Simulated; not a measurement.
# Vibrational modes of ZrSe₂

ZrSe₂, trigonal, space group P3̄m1 (No. 164); a = 3.730 Å and c = 6.133 Å. The arrows show how the atoms move in two of the vibrations at the zone centre; half a period later all arrows turn round. Modes computed with PBEsol by linear response (a plane-wave cutoff of 1170 eV and 12 × 12 × 6 k-points), at the computed lattice constants.

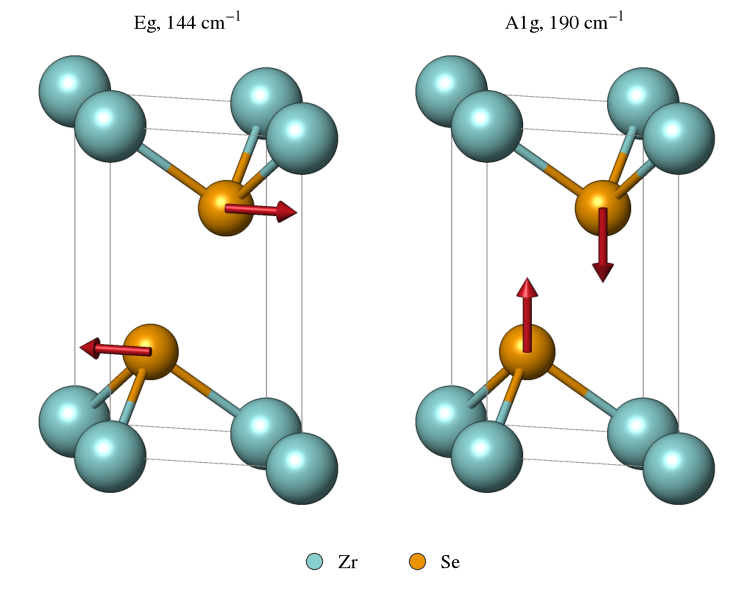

The Eg mode at 144 cm⁻¹ is twofold, so the motion can also point elsewhere; in it the Zr atom stays at rest and the Se atoms move. The A1g mode at 190 cm⁻¹: only Se atoms move.

Its layers are held together partly by dispersion forces, which PBEsol leaves out, so spacings and soft modes between them are uncertain.

Cost of the run (DFPT phonons, PBEsol, ZrSe2, 3 atoms, k-mesh 12×12×6, cutoff 1170.1 eV): 96 s of wall time on 8 threads of Intel Xeon Platinum 8488C (Sapphire Rapids), shared host.
